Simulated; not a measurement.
## Single-point calculation, with input and output: Al$_{3}$GaN$_{4}$

- system: Al$_{3}$GaN$_{4}$ (P1, 8 atoms in the cell)
- method: DFT r2SCAN, scalar-relativistic, plane waves, PAW, no spin polarisation

The structure derives from a Materials Project entry. It belongs to a series of runs on one base structure; here: all atoms moved at random, sigma 0.1 A a component, cell strained at random, sigma 0.06. Figures and captions count atoms from 1; the log counts them from 0 in places.

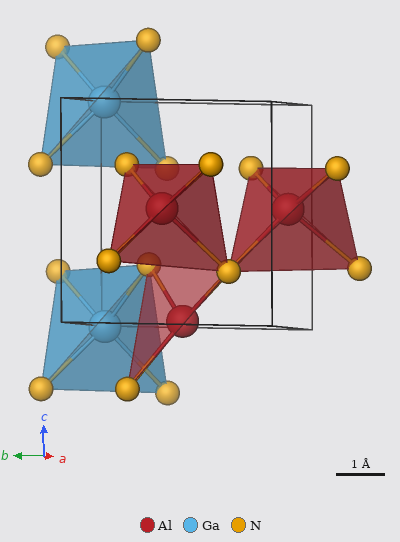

Figure 1. The input geometry (polyhedral view of the cell of the calculation, seen at an oblique angle; polyhedra are completed across the faces of the cell). An atom can appear more than once, as a periodic image.

## The input
```yaml
crystal:
  lattice:
    - [4.351430252, 0.1181991183, -0.0320220151]
    - [0.1181991183, 4.5355226006, 0.0508616242]
    - [-0.0320220151, 0.0508616242, 4.6888878708]
  atoms:
    - { symbol: Al, position: [0.4584452933, 0.5120251023, 0.0199977334] }
    - { symbol: Al, position: [0.518787581, 0.0210851384, 0.5286054969] }
    - { symbol: Al, position: [0.0196438805, 0.5248718404, 0.5149390279] }
    - { symbol: Ga, position: [-0.0551179919, -0.0259057687, -0.0026319351] }
    - { symbol: "N", position: [0.7556107011, 0.7281412785, 0.2736957896] }
    - { symbol: "N", position: [0.7655412355, 0.2437685419, 0.7116948918] }
    - { symbol: "N", position: [0.2701392657, 0.7393853974, 0.7108280195] }
    - { symbol: "N", position: [0.2669500348, 0.2566284697, 0.2428709759] }
basis:
  ecutwfc: 500
kpoints:
  mp_grid: { grid: [6, 6, 6] }
hamiltonian:
  xc: r2scan
scf:
  occupations: { method: gaussian, width: 0.05 }
output:
  forces: true
  stress: true
  eigenvalues: true
```

Machine: 2 threads of Arm Neoverse V2, 24 GiB of memory available, shared host.

Launch command:
```bash
dft run input.yaml --threads 2 --pin off --max-ram 5120MiB --backend cpu --events-out ev --progress --plain --runs-dir out
```

## Output
```
Engine: dft, aarch64-unknown-linux-gnu
Pseudopotentials: kind: paw
Pseudopotential: Al, paw, valence charge 3, recommended cutoff 500 eV (meta_gga), Al.paw
Pseudopotential: Ga, paw, valence charge 13, recommended cutoff 500 eV (meta_gga), Ga.paw
Pseudopotential: N, paw, valence charge 5, recommended cutoff 500 eV (meta_gga), N.paw
Functional definition: r2SCAN
  parameter k0 = 0.174
  parameter k1 = 0.065
  parameter a1 = 4.9479
  exchange = r2scan_x(k0 = k0, k1 = k1, a1 = a1)
  correlation = r2scan_c
Crystal: 8 atoms, lattice volume = 92.458 Å³
Basis set: ecut = 500 eV, 2347 PW (Γ), exchange–correlation on 128×144×144 points (64 copies of the dense FFT grid, shifted against one another)
Bands: 29, of which v1, the nominal top of the filled ones, is band 21 counted from 1 (20 counted from 0)
Symmetry: 1 space group operations
Space group: P1 (ITA 1), of the structure as read, at distance tolerance 4.5e-5 Å
k-points: 112 of 216 (time reversal used)
Non-local potential: Al, projectors of the file, l = 0: 2, l = 1: 2, l = 2: 1
Non-local potential: Ga, projectors of the file, l = 0: 2, l = 1: 2, l = 2: 3, l = 3: 1
Non-local potential: N, projectors of the file, l = 0: 2, l = 1: 2, l = 2: 1
PAW form: soft (Blöchl's): semilocal exchange-correlation on the pseudo side does not see the compensation charge
PAW frozen core: Al, regenerated for the run's functional (the file was generated under x = pbe(κ = 0.804, μ = 0.2195149727645171), c = pbe(β = 0.06672455060314922))
PAW frozen core: Ga, regenerated for the run's functional (the file was generated under x = pbe(κ = 0.804, μ = 0.2195149727645171), c = pbe(β = 0.06672455060314922))
PAW frozen core: N, regenerated for the run's functional (the file was generated under x = pbe(κ = 0.804, μ = 0.2195149727645171), c = pbe(β = 0.06672455060314922))
PAW one-centre angular grid: Al, 302 points (default); XC on 160 Gauss nodes
PAW one-centre angular grid: Ga, 590 points (default); XC on 160 Gauss nodes
PAW one-centre angular grid: N, 302 points (default); XC on 160 Gauss nodes
Initial density: superposition of atomic densities (neutral atoms: chi_scale 0, normalization atom), corrected by the library's trained network
Initial wavefunctions: pseudopotential atomic-orbital guess
Functional: x = r2scan, c = r2scan; τ floored in thin density (d = 2e-4 eV/Å³)
SCF iter   1: F=—  HF=-6958.835275 eV  |F-HF|=—  |Δ(HF+E_count)|=         —  Δρ=8.40e-3  dr2=5.19e-2  dr2_τ=4.80e-1  ethr=1.77e-3  ⟨swp⟩=6.8  Hψ=16584  notcnv=0  defer=4
preconditioner: auto → Resta (q_TF=auto, 2.392 Å⁻¹)  ε∞=3.8  [insulator: Δε(μ)=2.197 eV  Ē_g=14.927 eV  σ=0.050 eV  W_gap=1.00  n_scr=22 (ndim 8)  ℏωp=25.0 eV  f_vac=0.000  D(μ)=0.00/eV (n_scr^D=0)  ε∞_Penn≈3.8]
SCF iter   2: F=—  HF=-6959.041091 eV  |F-HF|=—  |Δ(HF+E_count)|=   2.06e-1  Δρ=5.06e-3  dr2=1.80e-2  dr2_τ=4.85e-4  ethr=1.24e-4  ⟨swp⟩=2.0  Hψ=7020  notcnv=0  defer=375
SCF iter   3: F=—  HF=-6959.039712 eV  |F-HF|=—  |Δ(HF+E_count)|=   1.38e-3  Δρ=2.21e-3  dr2=2.43e-3  dr2_τ=2.20e-4  ethr=4.28e-5  ⟨swp⟩=2.0  Hψ=5509  notcnv=0  defer=263
automatic band count: iteration 3 solves 28 bands in place of 29: the levels show a gap, and the empty bands left out lie too high to hold charge; the band table lists the bands solved (type scf.n_extra_bands for more)
SCF iter   4: F=—  HF=-6959.038683 eV  |F-HF|=—  |Δ(HF+E_count)|=   1.03e-3  Δρ=3.76e-4  dr2=9.93e-5  dr2_τ=4.14e-5  ethr=5.79e-6  ⟨swp⟩=2.0  Hψ=4937  notcnv=0  defer=263
SCF iter   5: F=—  HF=-6959.038696 eV  |F-HF|=—  |Δ(HF+E_count)|=   1.34e-5  Δρ=1.48e-4  dr2=1.75e-5  dr2_τ=1.22e-6  ethr=2.36e-7  ⟨swp⟩=2.5  Hψ=5491  notcnv=0  defer=263
SCF iter   6: F=—  HF=-6959.038702 eV  |F-HF|=—  |Δ(HF+E_count)|=   5.80e-6  Δρ=7.98e-5  dr2=5.59e-6  dr2_τ=9.13e-7  ethr=4.17e-8  ⟨swp⟩=2.0  Hψ=5095  notcnv=0  defer=263
SCF iter   7: F=—  HF=-6959.038701 eV  |F-HF|=—  |Δ(HF+E_count)|=   9.57e-7  Δρ=1.67e-5  dr2=2.08e-7  dr2_τ=1.15e-8  ethr=1.33e-8  ⟨swp⟩=2.6  Hψ=4949  notcnv=0  defer=263
SCF iter   8: F=-6959.038701 eV  HF=-6959.038701 eV  |F-HF|=6.41e-9  |Δ(HF+E_count)|=   6.77e-8  Δρ=4.91e-6  dr2=2.38e-8  dr2_τ=1.77e-9  ethr=2.38e-10  ⟨swp⟩=8.8  Hψ=12636  notcnv=0
SCF 1 converged in 8 iterations: F = -6959.038701 eV  dr2 = 2.38e-8
  greatest PAW one-centre occupation: 0.995 electrons in one spin orbital (limit 2), on the Ga atom at site 3 (counted from 0), in its partial waves of l = 2
SCF converged after 8 iterations
Free energy (F): -6959.038701 eV
Harris-Foulkes:  -6959.038701 eV  (|F-HF|=6.41e-9)
Internal energy: -6959.038701 eV  (E = F + TS)
E sigma→0 (E₀):  -6959.038701 eV
Fermi energy:    8.224582 eV
--- Per-component energies (eV) ---
  E_band       = -31.845382
  E_kinetic    = 717.135319
  E_local      = -3106.856403  (includes V_loc(G=0)·N_el)
  E_nonlocal   = 638.101993
  E_hartree    = 1354.507350
  E_xc         = -414.152242
  E_vxc        = -495.588308  (∫ρ·V_xc dr)
  E_paw        = -3942.966339  (= ΣΔE_a)
  E_vpaw       = -520.689919  (= ΣTr[D̂ρ^β])
  E_aug_tail   = 0.000031  (compensation charges beyond the density's cutoff)
  E_vtau       = 27.040032  (kinetic-family band-sum trace: ∫τ·v_τ [+ j·A + Jᵃ·Aᵃ] dr)
  E_ewald      = -2203.856756
  E_core_change = -0.951652  (= ΣΔE_core)
  E_smearing   = -0.000000  (= −TS)
  E_closure    = -0.000000  (closes the sum)
  Σ components = -6959.038701   (vs F -6959.038701, Δ=0.00e0)
--- Forces (eV/Å), atoms counted from 1 ---
  atom   1  Al     2.18442986     0.03316653    -0.86629187
  atom   2  Al    -2.03349207    -1.46562061    -3.46755560
  atom   3  Al    -0.56728257    -3.39849541    -1.73748523
  atom   4  Ga     2.25783296     1.44286652     0.34232895
  atom   5  N     -1.86632954     1.26195217    -1.63651951
  atom   6  N      0.53342006     1.72333108     2.85652848
  atom   7  N      0.55367471     1.27773172     3.28607709
  atom   8  N     -1.06226913    -0.87494380     1.22285746
  max |Σ_I F_I| component: 6.02e-5 eV/Å
--- Stress (GPa, compression-positive) ---
       -2.026982      -4.066137       5.429830
       -4.066273      -6.704657      -2.021123
        5.429845      -2.021175     -13.782239
  P = ⅓ Tr σ = -7.5046 GPa (-75.046 kbar)
--- Band table (eV; the first three rows and the last of 112) ---
  k-point 0: bands = ["-9.1618", "-7.7980", "-7.7308", "-7.2943", "-7.1084", "-7.0275", "-6.3579", "-6.1029", "-5.8054", "0.8215", "1.6560", "1.9454", "4.1878", "4.2782", "4.3287", "4.5946", "4.8233", "5.5338", "6.0060", "6.4570", "7.1196", "9.3296", "9.8985", "10.5405", "10.7484", "13.2407", "14.7878", "15.4487"]
  k-point 1: bands = ["-9.0624", "-7.8590", "-7.7202", "-7.2877", "-7.1075", "-7.0259", "-6.4800", "-6.1068", "-5.8065", "1.0599", "1.7795", "2.0782", "3.9809", "4.1564", "4.2884", "4.3969", "4.5832", "5.5295", "5.6744", "6.2870", "6.9909", "9.7903", "10.4504", "10.9703", "11.1845", "13.6474", "15.1061", "15.6503"]
  k-point 2: bands = ["-8.7937", "-8.0270", "-7.7195", "-7.2648", "-7.1059", "-7.0240", "-6.7685", "-6.0752", "-5.8035", "1.6211", "2.0936", "2.4738", "3.4601", "3.7671", "3.9296", "4.1176", "4.4632", "4.7329", "5.8601", "6.0161", "6.6867", "10.8166", "11.4647", "11.9663", "12.2660", "14.4689", "15.7563", "16.0538"]
  k-point 111: bands = ["-8.2236", "-8.0301", "-7.8444", "-7.1434", "-7.0689", "-6.9746", "-6.4206", "-6.3176", "-6.1865", "-0.0277", "0.6371", "0.9122", "1.2586", "5.0680", "5.2163", "5.4577", "5.7100", "6.0216", "6.5143", "6.7060", "6.8424", "11.2119", "12.6236", "12.9738", "13.2619", "15.2396", "15.8084", "16.3424"]
```

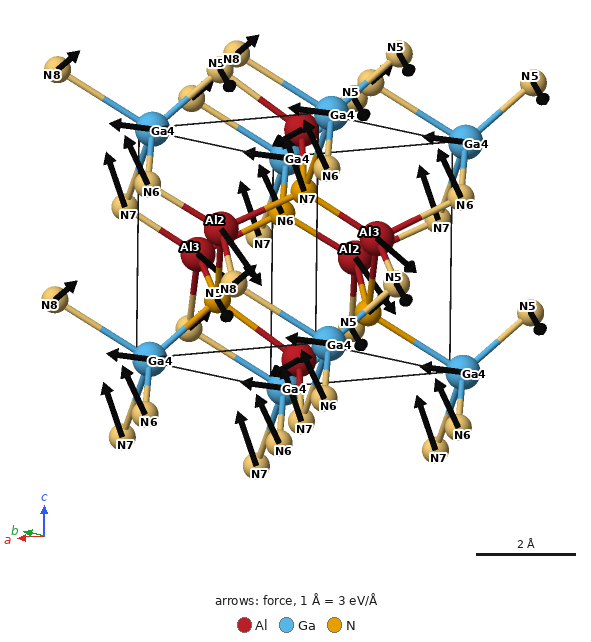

Figure 2. Forces on the atoms as black arrows (ball-and-stick view of the cell of the calculation, seen at an oblique angle; neighbours outside the cell are drawn fainter; atoms are numbered from 1 in the order of the input). The largest act on Al2 (4.28 eV/Å); Al3 (3.86 eV/Å); N7 (3.57 eV/Å); N6 (3.38 eV/Å), among others. The geometry is not a stationary point of this energy.

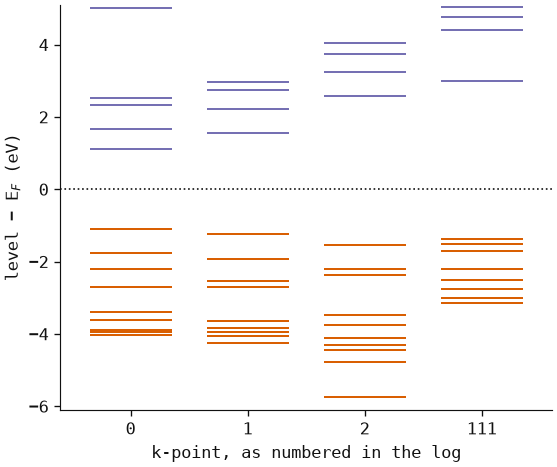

Figure 3. Kohn–Sham levels near the Fermi level (dotted) at the few k-points that the log prints; levels within 0.02 eV of each other stand side by side. Among these points the highest filled and lowest empty levels are 2.21 eV apart, which is the gap on the mesh.

## Results in brief

- outcome: converged
- space group (tolerance 0.01 Å): P1 (1)
- electrons treated: 42
- free energy: −6959.0387 eV
- Fermi energy: 8.225 eV
- gap on the k-point mesh: 2.21 eV
- pressure: −7.50 GPa
- largest force (length of the vector): 4.279 eV/Å
- wall time: 28 s (CPU time 56 s)
- peak memory: 0.66 GiB
